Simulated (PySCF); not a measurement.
# Single-point calculation of PH₃

- system: PH₃, multiplicity 3
- method: M06-L/aug-cc-pVTZ, UKS (PySCF 2.14.0)

The geometry is that of the parent species in another charge or spin state. The geometry comes from this level: PBE0-D4/def2-TZVP.

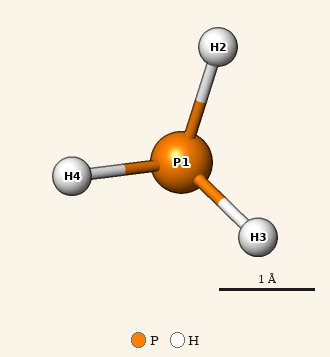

**Figure 1.** The input geometry (ball-and-stick view, seen on its broad side; atoms are numbered from 1 in the order of the input). Bond lengths as drawn: H–P 1.42 Å.

### Input (run.py)
```python
from pyscf import gto, dft

molecule = gto.M(
    atom='''
P      0.653845    -0.616996    -0.628901
H      1.192228    -0.064251     1.940749
H     -1.900120    -1.252888    -0.108092
H      0.054235     1.934135    -1.203567
''',
    charge=0,
    unit='bohr',
    spin=2,
    verbose=4,
    basis='aug-cc-pvtz',
    max_memory=1860,
)

ks = dft.UKS(molecule)
ks.xc = 'm06-l'
ks.grids.level = 5
ks.conv_tol = 1e-10
ks.kernel()
if not ks.converged:
    ks = ks.newton().run(ks.mo_coeff, ks.mo_occ)

e_tot = ks.e_tot
print('Final energy', e_tot)
```

Run on 1 thread of Arm Neoverse V2, 24 GiB of memory available, shared host.

Launched with:
```bash
OMP_NUM_THREADS=1 python run.py
```

### Log
```
PySCF version 2.14.0

[INPUT] num. atoms = 4
[INPUT] num. electrons = 18
[INPUT] charge = 0
[INPUT] spin (= nelec alpha-beta = 2S) = 2
[INPUT] symmetry False subgroup None
[INPUT] Mole.unit = bohr
[INPUT] Symbol           X                Y                Z      unit          X                Y                Z       unit  Magmom
[INPUT]  1 P      0.345999873474  -0.326500222429  -0.332800077125 AA    0.653845000000  -0.616996000000  -0.628901000000 Bohr   0.0
[INPUT]  2 H      0.630899887821  -0.034000164979   1.027000142916 AA    1.192228000000  -0.064251000000   1.940749000000 Bohr   0.0
[INPUT]  3 H     -1.005500202013  -0.662999777435  -0.057199823083 AA   -1.900120000000  -1.252888000000  -0.108092000000 Bohr   0.0
[INPUT]  4 H      0.028699926034   1.023500164843  -0.636900228215 AA    0.054235000000   1.934135000000  -1.203567000000 Bohr   0.0

nuclear repulsion = 17.5426193037272
number of shells = 40
number of NR pGTOs = 150
number of NR cGTOs = 119
basis = aug-cc-pvtz
ecp = {}

******** <class 'pyscf.dft.uks.UKS'> ********
method = UKS
initial guess = minao
damping factor = 0
level_shift factor = 0
DIIS = <class 'pyscf.scf.diis.CDIIS'>
diis_start_cycle = 1
diis_space = 8
diis_damp = 0
SCF conv_tol = 1e-10
SCF conv_tol_grad = None
SCF max_cycles = 50
direct_scf = True
direct_scf_tol = 1e-13
number electrons alpha = 10  beta = 8
XC library pyscf.dft.libxc version 7.0.0
    S. Lehtola, C. Steigemann, M. J.T. Oliveira, and M. A.L. Marques.,  SoftwareX 7, 1–5 (2018)
XC functionals = m06-l
    Y. Zhao and D. G. Truhlar.,  Theor. Chem. Acc. 120, 215 (2008)
radial grids:
    Treutler-Ahlrichs [JCP 102, 346 (1995); DOI:10.1063/1.469408] (M4) radial grids

becke partition: Becke, JCP 88, 2547 (1988); DOI:10.1063/1.454033
pruning grids: <function nwchem_prune>
grids dens level: 5
symmetrized grids: False
atomic radii adjust function: <function treutler_atomic_radii_adjust>
small_rho_cutoff = 0
Set gradient conv threshold to 1e-05
tot grids = 114208
init E= -342.979317149119

WARN: alpha nocc = 10  HOMO -0.0265695337758358 >= LUMO -0.0265448184308502

  beta  nocc = 8  HOMO = -0.401694470370263  LUMO = -0.297607868656199

WARN: HOMO -0.0265695337758358 >= LUMO -0.297607868656199

cycle= 1 E= -342.919758817913  delta_E= 0.0596  |g|= 0.135  |ddm|= 3.07
  alpha nocc = 10  HOMO = -0.0502313850839275  LUMO = 0.00716516629356256
  beta  nocc = 8  HOMO = -0.342755125485896  LUMO = -0.251508263321712

WARN: HOMO -0.0502313850839275 >= LUMO -0.251508263321712

cycle= 2 E= -342.928597526325  delta_E= -0.00884  |g|= 0.0788  |ddm|= 1.77
  alpha nocc = 10  HOMO = -0.0499892999920917  LUMO = 0.00965264928491588
  beta  nocc = 8  HOMO = -0.351052962247913  LUMO = -0.232655506440908

WARN: HOMO -0.0499892999920917 >= LUMO -0.232655506440908

cycle= 3 E= -342.932561992648  delta_E= -0.00396  |g|= 0.0334  |ddm|=  0.7
  alpha nocc = 10  HOMO = -0.0546978789713357  LUMO = 0.00669360852345591
  beta  nocc = 8  HOMO = -0.352239165271103  LUMO = -0.235864737779263

WARN: HOMO -0.0546978789713357 >= LUMO -0.235864737779263

cycle= 4 E= -342.933425098755  delta_E= -0.000863  |g|= 0.0101  |ddm|= 0.336
  alpha nocc = 10  HOMO = -0.0533075862304067  LUMO = 0.00791281552059312
  beta  nocc = 8  HOMO = -0.349678544898575  LUMO = -0.23238071094185

WARN: HOMO -0.0533075862304067 >= LUMO -0.23238071094185

cycle= 5 E= -342.933501125977  delta_E= -7.6e-05  |g|= 0.00342  |ddm|= 0.127
  alpha nocc = 10  HOMO = -0.053732044778604  LUMO = 0.00750534304717784
  beta  nocc = 8  HOMO = -0.350289444469702  LUMO = -0.231947849025923

WARN: HOMO -0.053732044778604 >= LUMO -0.231947849025923

cycle= 6 E= -342.933516675382  delta_E= -1.55e-05  |g|= 0.00156  |ddm|= 0.0747
  alpha nocc = 10  HOMO = -0.0536720853332362  LUMO = 0.00758399359133486
  beta  nocc = 8  HOMO = -0.35006928007884  LUMO = -0.231820667986618

WARN: HOMO -0.0536720853332362 >= LUMO -0.231820667986618

cycle= 7 E= -342.933523579615  delta_E= -6.9e-06  |g|= 0.000936  |ddm|= 0.0378
  alpha nocc = 10  HOMO = -0.0536481507460724  LUMO = 0.00758860697339738
  beta  nocc = 8  HOMO = -0.350088717848621  LUMO = -0.231752186376742

WARN: HOMO -0.0536481507460724 >= LUMO -0.231752186376742

cycle= 8 E= -342.93352937761  delta_E= -5.8e-06  |g|= 0.00109  |ddm|= 0.0325
  alpha nocc = 10  HOMO = -0.0536496975158443  LUMO = 0.00760981250071535
  beta  nocc = 8  HOMO = -0.35008734857599  LUMO = -0.231741352696089

WARN: HOMO -0.0536496975158443 >= LUMO -0.231741352696089

cycle= 9 E= -342.933533951095  delta_E= -4.57e-06  |g|= 0.000825  |ddm|= 0.0223
  alpha nocc = 10  HOMO = -0.0535769478912123  LUMO = 0.00773819614003513
  beta  nocc = 8  HOMO = -0.34991632081109  LUMO = -0.231636668627793

WARN: HOMO -0.0535769478912123 >= LUMO -0.231636668627793

cycle= 10 E= -342.933542921953  delta_E= -8.97e-06  |g|= 0.000612  |ddm|= 0.068
  alpha nocc = 10  HOMO = -0.0535983669377504  LUMO = 0.00773452251432284
  beta  nocc = 8  HOMO = -0.349964587499652  LUMO = -0.231657834010909

WARN: HOMO -0.0535983669377504 >= LUMO -0.231657834010909

cycle= 11 E= -342.933545794359  delta_E= -2.87e-06  |g|= 0.000317  |ddm|= 0.0371
  alpha nocc = 10  HOMO = -0.0535860609258361  LUMO = 0.00770310610870998
  beta  nocc = 8  HOMO = -0.349976731684148  LUMO = -0.231670182705486

WARN: HOMO -0.0535860609258361 >= LUMO -0.231670182705486

cycle= 12 E= -342.933546388791  delta_E= -5.94e-07  |g|= 0.000181  |ddm|= 0.0167
  alpha nocc = 10  HOMO = -0.0535742804869415  LUMO = 0.0077262461040572
  beta  nocc = 8  HOMO = -0.349953249580631  LUMO = -0.23165255103001

WARN: HOMO -0.0535742804869415 >= LUMO -0.23165255103001

cycle= 13 E= -342.933546639296  delta_E= -2.51e-07  |g|= 5.5e-05  |ddm|= 0.0148
  alpha nocc = 10  HOMO = -0.0535785985679915  LUMO = 0.00772175614450936
  beta  nocc = 8  HOMO = -0.349961635683988  LUMO = -0.231651648638657

WARN: HOMO -0.0535785985679915 >= LUMO -0.231651648638657

cycle= 14 E= -342.9335466568  delta_E= -1.75e-08  |g|= 2.48e-05  |ddm|= 0.00398
  alpha nocc = 10  HOMO = -0.0535786699027945  LUMO = 0.00772001783465689
  beta  nocc = 8  HOMO = -0.349961520430067  LUMO = -0.231653080860365

WARN: HOMO -0.0535786699027945 >= LUMO -0.231653080860365

cycle= 15 E= -342.933546659009  delta_E= -2.21e-09  |g|= 1.01e-05  |ddm|= 0.0014
  alpha nocc = 10  HOMO = -0.053577754385401  LUMO = 0.0077220234805669
  beta  nocc = 8  HOMO = -0.349959598805864  LUMO = -0.23165021321377

WARN: HOMO -0.053577754385401 >= LUMO -0.23165021321377

cycle= 16 E= -342.933546659173  delta_E= -1.64e-10  |g|= 4.08e-06  |ddm|= 0.000806
  alpha nocc = 10  HOMO = -0.0535782383472299  LUMO = 0.00772167887756579
  beta  nocc = 8  HOMO = -0.34995959176856  LUMO = -0.231651008192774

WARN: HOMO -0.0535782383472299 >= LUMO -0.231651008192774

cycle= 17 E= -342.933546659203  delta_E= -3e-11  |g|= 1.67e-06  |ddm|= 0.000187
  alpha nocc = 10  HOMO = -0.0535779948925086  LUMO = 0.00772182869200234
  beta  nocc = 8  HOMO = -0.34995951605249  LUMO = -0.231650515957872
```

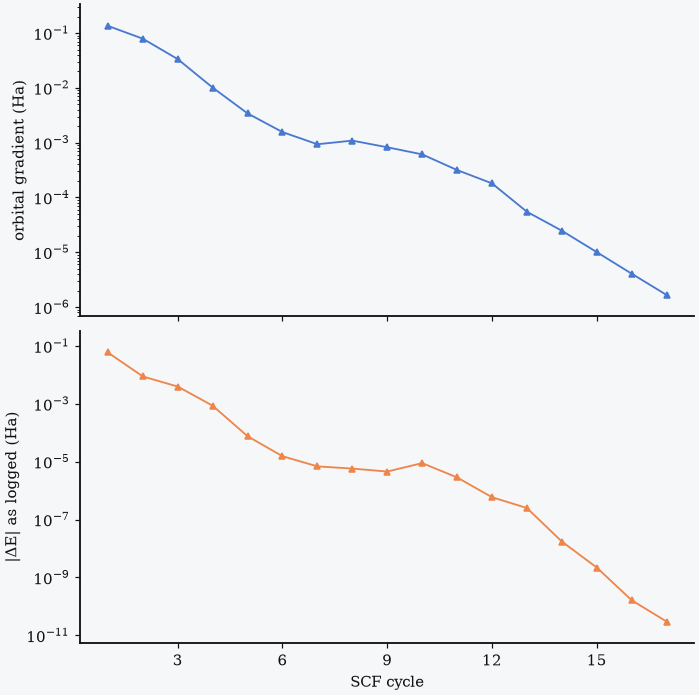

**Figure 2.** Convergence of the self-consistent field: orbital gradient and size of the energy change against the SCF cycle. The residual falls almost steadily, with no more than small rises.

```
WARN: HOMO -0.0535779948925086 >= LUMO -0.231650515957872

Extra cycle  E= -342.933546659204  delta_E= -1.42e-12  |g|= 1.52e-06  |ddm|= 7.21e-05
converged SCF energy = -342.933546659204  <S^2> = 2.0072139  2S+1 = 3.0048054
Final energy -342.93354665920435
```

### Summary

| quantity | value |
| --- | --- |
| outcome | converged |
| total energy | −342.933547 hartree |
| basis functions | 119 |
| ⟨S²⟩ | 2.007 |
| dipole moment | 0.37 D |
| wall time | 62 s |
| peak memory | 0.69 GiB |

### Notes

Further notes kept with the run: logged alpha LUMO and gap are faulty.
